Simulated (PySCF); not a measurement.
# NH3 (ammonia): MP2/6-31G

What is the vertical ionisation energy of NH3 (ammonia) at MP2/6-31G? 

Program for the calculation: PySCF 2.14.0.

5 further runs of the same task are left out: 5 set aside as unsound or not needed.

**Measured values to compare with.**

NIST CCCBDB quotes, for the gas: vertical ionisation energy 10.82 eV.

How close the calculation comes is told below.

### Step 1. Starting point

NH3 has 4 atoms, charge 0, and is taken as a singlet. SMILES: `N`. Geometry: relaxed at PBE0-D4/def2-TZVP.

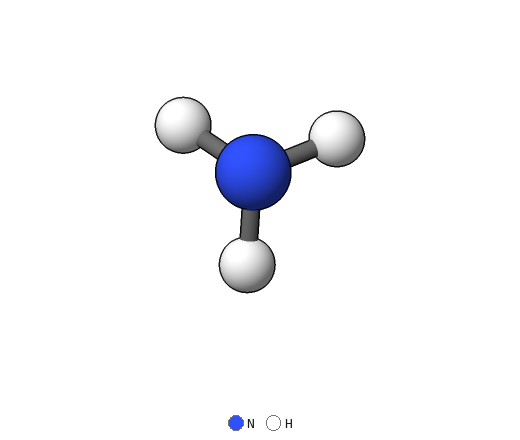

The structure, seen from a chosen angle (nitrogen blue, hydrogen white).

### Step 2. A single-point energy at MP2/6-31G

The input, input.py:

```python
from pyscf import gto, scf, mp

mol = gto.M(
    atom='''
N     -0.132111     0.471430     0.209627
H      0.926854    -0.570357     1.415745
H     -1.677094    -0.570584    -0.224707
H      0.882351     0.669492    -1.400665
''',
    basis='6-31g',
    verbose=4,
    spin=0,
    unit='bohr',
    charge=0,
    max_memory=1860,
)

myscf = scf.RHF(mol)
myscf.conv_tol = 1e-10
myscf.kernel()
if not myscf.converged:
    myscf = myscf.newton().run(myscf.mo_coeff, myscf.mo_occ)

pt = mp.MP2(myscf, frozen=1).run()
e_final = pt.e_tot
print(f'total energy: {e_final:.8f} hartree')
```

Command:

```bash
$ OMP_NUM_THREADS=1 python input.py
```

The program printed:

```text
PySCF version 2.14.0

[INPUT] num. atoms = 4
[INPUT] num. electrons = 10
[INPUT] charge = 0
[INPUT] spin (= nelec alpha-beta = 2S) = 0
[INPUT] symmetry False subgroup None
[INPUT] Mole.unit = bohr
[INPUT] Symbol           X                Y                Z      unit          X                Y                Z       unit  Magmom
[INPUT]  1 N     -0.069910130512   0.249470012544   0.110929831194 AA   -0.132111000000   0.471430000000   0.209627000000 Bohr   0.0
[INPUT]  2 H      0.490470014650  -0.301819926489   0.749179990474 AA    0.926854000000  -0.570357000000   1.415745000000 Bohr   0.0
[INPUT]  3 H     -0.887479925371  -0.301940049716  -0.118909823534 AA   -1.677094000000  -0.570584000000  -0.224707000000 Bohr   0.0
[INPUT]  4 H      0.466920041232   0.354279909293  -0.741199998133 AA    0.882351000000   0.669492000000  -1.400665000000 Bohr   0.0

nuclear repulsion = 11.9495395124567
number of shells = 11
number of NR pGTOs = 34
number of NR cGTOs = 15
basis = 6-31g
ecp = {}

******** <class 'pyscf.scf.hf.RHF'> ********
method = RHF
initial guess = minao
damping factor = 0
level_shift factor = 0
DIIS = <class 'pyscf.scf.diis.CDIIS'>
diis_start_cycle = 1
diis_space = 8
diis_damp = 0
SCF conv_tol = 1e-10
SCF conv_tol_grad = None
SCF max_cycles = 50
direct_scf = True
direct_scf_tol = 1e-13
Set gradient conv threshold to 1e-05
Initial guess from minao.
init E= -56.0247587512224
  HOMO = -0.322064143233665  LUMO = 0.148829357670361  gap/eV = 12.81366
cycle= 1 E= -56.1485707154788  delta_E= -0.124  |g|= 0.208  |ddm|= 1.44
  HOMO = -0.385916005822508  LUMO = 0.215729908429101  gap/eV = 16.37162
cycle= 2 E= -56.1599814776241  delta_E= -0.0114  |g|= 0.0709  |ddm|= 0.226
  HOMO = -0.420148643596057  LUMO = 0.212075340035009  gap/eV = 17.20369
cycle= 3 E= -56.1611879410766  delta_E= -0.00121  |g|= 0.0223  |ddm|= 0.0679
  HOMO = -0.412906730003178  LUMO = 0.21591107617149  gap/eV = 17.11100
cycle= 4 E= -56.1613429899944  delta_E= -0.000155  |g|= 0.00351  |ddm|= 0.0251
  HOMO = -0.413818645066484  LUMO = 0.215708369751019  gap/eV = 17.13030
cycle= 5 E= -56.1613560980478  delta_E= -1.31e-05  |g|= 0.000934  |ddm|= 0.013
  HOMO = -0.413983606891109  LUMO = 0.215671206577677  gap/eV = 17.13378
cycle= 6 E= -56.1613571076015  delta_E= -1.01e-06  |g|= 8.4e-05  |ddm|= 0.00502
  HOMO = -0.413965879337641  LUMO = 0.215679508097971  gap/eV = 17.13352
cycle= 7 E= -56.1613571116014  delta_E= -4e-09  |g|= 9.52e-06  |ddm|= 0.000337
  HOMO = -0.413961885398934  LUMO = 0.215680566643872  gap/eV = 17.13344
cycle= 8 E= -56.1613571116488  delta_E= -4.75e-11  |g|= 1.17e-06  |ddm|= 2.32e-05
  HOMO = -0.413962065147589  LUMO = 0.215680429077825  gap/eV = 17.13344
Extra cycle  E= -56.1613571116493  delta_E= -4.83e-13  |g|= 4.61e-07  |ddm|= 2.03e-06
converged SCF energy = -56.1613571116493

******** <class 'pyscf.mp.mp2.RMP2'> ********
nocc = 4, nmo = 14
frozen orbitals 1
E(RMP2) = -56.2771490074335  E_corr = -0.115791895784142
E(SCS-RMP2) = -56.2798134059775  E_corr = -0.118456294328241
E_corr(same-spin) = -0.0236469007069952
E_corr(oppo-spin) = -0.0921449950771465
total energy: -56.27714901 hartree
```

Wall time 0.78 s (1 thread of Arm Neoverse V1, shared host); peak memory 0.12 GiB.

### Step 3. The doublet cation, same level

The input, input.py:

```python
from pyscf import gto, scf, mp

mol = gto.M(
    atom=[
    ('N', (-0.069910, 0.249470, 0.110930)),
    ('H', (0.490470, -0.301820, 0.749180)),
    ('H', (-0.887480, -0.301940, -0.118910)),
    ('H', (0.466920, 0.354280, -0.741200)),
],
    max_memory=1860,
    spin=1,
    verbose=3,
    basis='6-31g',
    charge=1,
)

mf = scf.UHF(mol)
mf.conv_tol = 1e-10
mf.kernel()
if not mf.converged:
    mf = mf.newton().run(mf.mo_coeff, mf.mo_occ)

pt = mp.MP2(mf, frozen=1).run()
etot = pt.e_tot
print(f'total energy: {etot:.8f} hartree')
```

Command:

```bash
$ OMP_NUM_THREADS=1 python input.py
```

The program printed:

```text
converged SCF energy = -55.8260480003652  <S^2> = 0.75719563  2S+1 = 2.0071827
E(UMP2) = -55.9132352194426  E_corr = -0.0871872190774091
E(SCS-UMP2) = -55.9165167428606  E_corr = -0.0904687424954081
total energy: -55.91323522 hartree
```

It took 0.76 s on 1 thread of Arm Neoverse V1, shared host; peak memory 0.12 GiB.

### Step 4. What came out

Level: MP2/6-31G, 1 core orbital frozen.

```
                                                                  quantity         value
                                                 singlet NH3: total energy  -56.27715 Eh
                         singlet NH3: dipole moment (Hartree–Fock density)        2.30 D
                          singlet NH3: HOMO energy (Hartree–Fock orbitals)     -11.26 eV
                          singlet NH3: LUMO energy (Hartree–Fock orbitals)       5.87 eV
                        singlet NH3: HOMO–LUMO gap (Hartree–Fock orbitals)      17.13 eV
                   singlet NH3: correlation energy (1 core orbital frozen)    -115.8 mEh
                                              doublet cation: total energy  -55.91324 Eh
doublet cation: HOMO energy (Hartree–Fock orbitals) (highest over α and β)     -26.38 eV
 doublet cation: LUMO energy (Hartree–Fock orbitals) (lowest over α and β)      -7.36 eV
                doublet cation: correlation energy (1 core orbital frozen)     -87.2 mEh
                         doublet cation: ⟨S²⟩ of the reference determinant         0.757
                        vertical ionisation energy (to the doublet cation)      9.903 eV
```

**Reading.** Removing an electron at fixed nuclei costs 9.90 eV (955 kJ/mol). The measured vertical value is 10.82 eV (NIST CCCBDB): this level is 0.92 eV (8 %) too low. Mulliken charges (singlet NH3) of the mean-field density run from -0.91 on N1 to +0.30 on H2; they depend strongly on the basis.
